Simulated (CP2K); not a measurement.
**LaBi: 6 runs along one coordinate**

System: LaBi (2 atoms in the cell).
Method: Kohn-Sham DFT of a periodic cell, LDA, GTH-PADE with UZH-TZVP basis, no spin polarisation (CP2K 2026.2).

The 6 runs differ only in the geometry, by an even scaling of the cell at fixed fractional positions. The structure derives from an entry of the Crystallography Open Database.

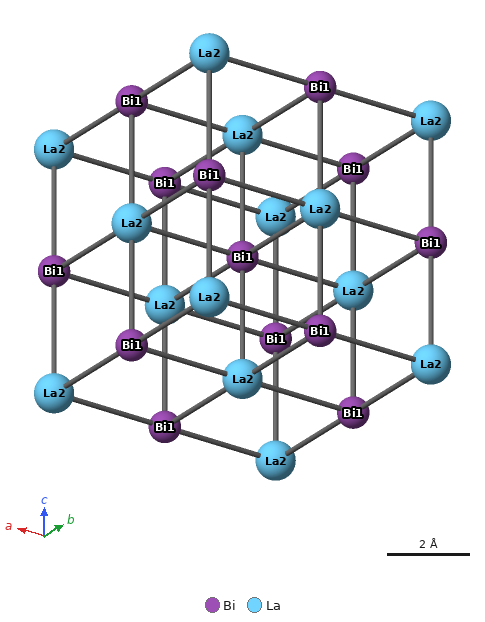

Figure 1. The structure of run 4 (ball-and-stick view of the cell 4 times as large as that of the calculation, set on its symmetry axes, seen at an oblique angle; atoms are numbered from 1 in the order of the input).

## Input of run 4
```
&GLOBAL
  PROJECT labi_eos
  RUN_TYPE ENERGY_FORCE
  PRINT_LEVEL LOW
&END GLOBAL
&FORCE_EVAL
  METHOD QS
  STRESS_TENSOR ANALYTICAL
  &DFT
    BASIS_SET_FILE_NAME BASIS_MOLOPT_UZH
    BASIS_SET_FILE_NAME BASIS_MOLOPT_UCL
    POTENTIAL_FILE_NAME GTH_POTENTIALS
    WFN_RESTART_FILE_NAME previous-RESTART.kp
    &MGRID
      CUTOFF 450
      REL_CUTOFF 60
      NGRIDS 4
    &END MGRID
    &QS
      METHOD GPW
      EPS_DEFAULT 1.0E-9
    &END QS
    &KPOINTS
      SCHEME MONKHORST-PACK 7 7 7
      GAMMA_CENTERED T
      SYMMETRY T
      SYMMETRY_BACKEND SPGLIB
    &END KPOINTS
    &SCF
      SCF_GUESS RESTART
      EPS_SCF 1.0E-6
      MAX_SCF 100
      ADDED_MOS 15
      CHOLESKY OFF
      EPS_EIGVAL 1.0E-7
      &DIAGONALIZATION ON
        ALGORITHM STANDARD
      &END DIAGONALIZATION
      &MIXING ON
        METHOD BROYDEN_MIXING
        ALPHA 0.4
        BETA 1.5
        NBUFFER 8
      &END MIXING
      &SMEAR ON
        METHOD FERMI_DIRAC
        ELECTRONIC_TEMPERATURE [K] 580.226
      &END SMEAR
    &END SCF
    &XC
      &XC_FUNCTIONAL
        &LDA_X
        &END LDA_X
        &LDA_C_PW
        &END LDA_C_PW
      &END XC_FUNCTIONAL
    &END XC
    &PRINT
      &KPOINTS ON
      &END KPOINTS
      &MULLIKEN ON
      &END MULLIKEN
      &MO ON
        ENERGIES T
        OCCUPATION_NUMBERS T
        &EACH
          QS_SCF 0
        &END EACH
        ADD_LAST NUMERIC
      &END MO
    &END PRINT
  &END DFT
  &SUBSYS
    &CELL
      ABC 4.6728996695 4.6728996695 4.6728996695
      ALPHA_BETA_GAMMA 60.0000000009 60.0000000006 60.0000000004
      PERIODIC XYZ
    &END CELL
    &COORD
      SCALED
      Bi  0.5000000000 0.5000000000 0.5000000000
      La  0.0000000000 0.0000000000 0.0000000000
    &END COORD
    &KIND Bi
      BASIS_SET TZVP-MOLOPT-PBE-GTH-q5
      POTENTIAL GTH-PADE-q5
    &END KIND
    &KIND La
      BASIS_SET TZVP-MOLOPT-SR-GTH-q11
      POTENTIAL GTH-PADE-q11
    &END KIND
    &PRINT
      &ATOMIC_COORDINATES ON
      &END ATOMIC_COORDINATES
      &CELL ON
      &END CELL
    &END PRINT
  &END SUBSYS
  &PRINT
    &FORCES ON
    &END FORCES
    &STRESS_TENSOR ON
    &END STRESS_TENSOR
  &END PRINT
&END FORCE_EVAL
```

Command:
```bash
OMP_NUM_THREADS=2 cp2k.psmp -i labi_eos.inp -o labi_eos.out
```

Lattice vectors (Å) and fractional positions of run 4:
```
   4.672900    0.000000    0.000000
   2.336450    4.046850    0.000000
   2.336450    1.348950    3.815407
Bi  0.500000  0.500000  0.500000
La  0.000000  0.000000  0.000000
```

Run 5 has the same physical settings and fractional positions; its lattice vectors (Å) are:
```
   4.703244    0.000000    0.000000
   2.351622    4.073129    0.000000
   2.351622    1.357710    3.840183
```

## Results, with one run withheld

```csv
run,volume per atom (Å³),"free energy per atom, from the lowest run given (meV)",pressure (GPa)
1,33.246,7.42,2.17
2,33.954,0.88,0.82
3,34.661,0.00,−0.40
4,36.076,12.96,−2.47
5,36.783,?,?
6,37.490,42.35,−4.13
```

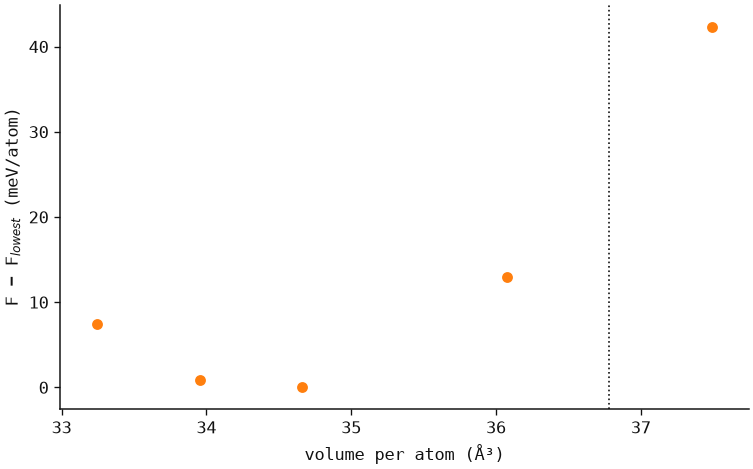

Figure 2. Free energy per atom of the runs given; the dotted line marks run 5.

Estimate the energy of run 5 from the others.

A cubic polynomial in V^(−2/3) (the Birch–Murnaghan form), fitted to the 5 runs given, misses them by under 0.01 meV per atom. With x = V^(−2/3) − 0.09340 Å⁻², it reads F = 1.6093 − 3454.8 x + 1.563e+06 x² + 1.83e+06 x³ (meV per atom). At run 5 it gives 25.81 meV per atom, and the run itself gives 25.82. The slope of the fit gives a pressure −dF/dV of −3.34 GPa there, and the run prints −3.34 GPa. The fit has its minimum at 34.422 Å³ per atom, where V d²F/dV² gives 58 GPa: the bulk modulus at this level, since symmetry fixes the shape and the positions.

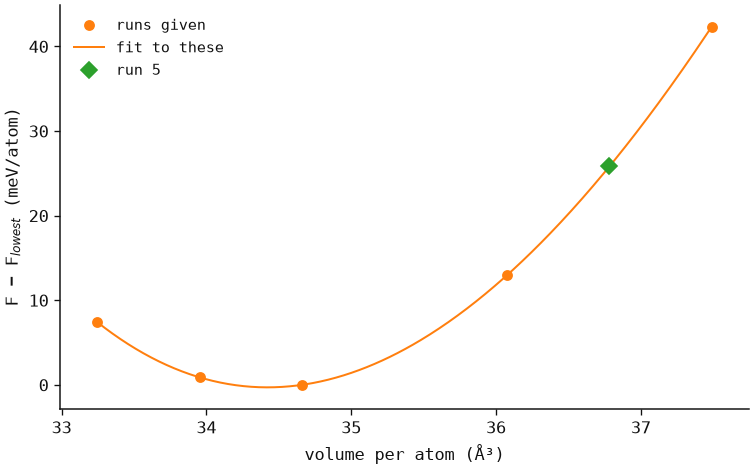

Figure 3. The fit and the withheld run.

## Some lines of the output (run 5)
```
[...]
 CELL| Volume [angstrom^3]:                                            73.566067
 CELL_REF| Volume [angstrom^3]:                                        73.566067
                        Smear method:                                FERMI_DIRAC
  Step     Update method      Time    Convergence         Total energy    Change
  Fermi energy:                                                 0.21737885606488
  Total energy:                                               -37.44662694837621
  Total energy (extrapolated to T->0):                        -37.44657508134095
 MO| E(Fermi):            0.217379 a.u.          5.915179 eV
```

Notes: Spin–orbit coupling is left out, which matters for Bi.

Timing: 6 timed runs behind this (LDA single point; inputs of 2 atoms) took 28 to 44 s of wall time each (median 39 s), on 2 threads of Arm Neoverse V2. The hosts were shared with other jobs, which can slow a run.
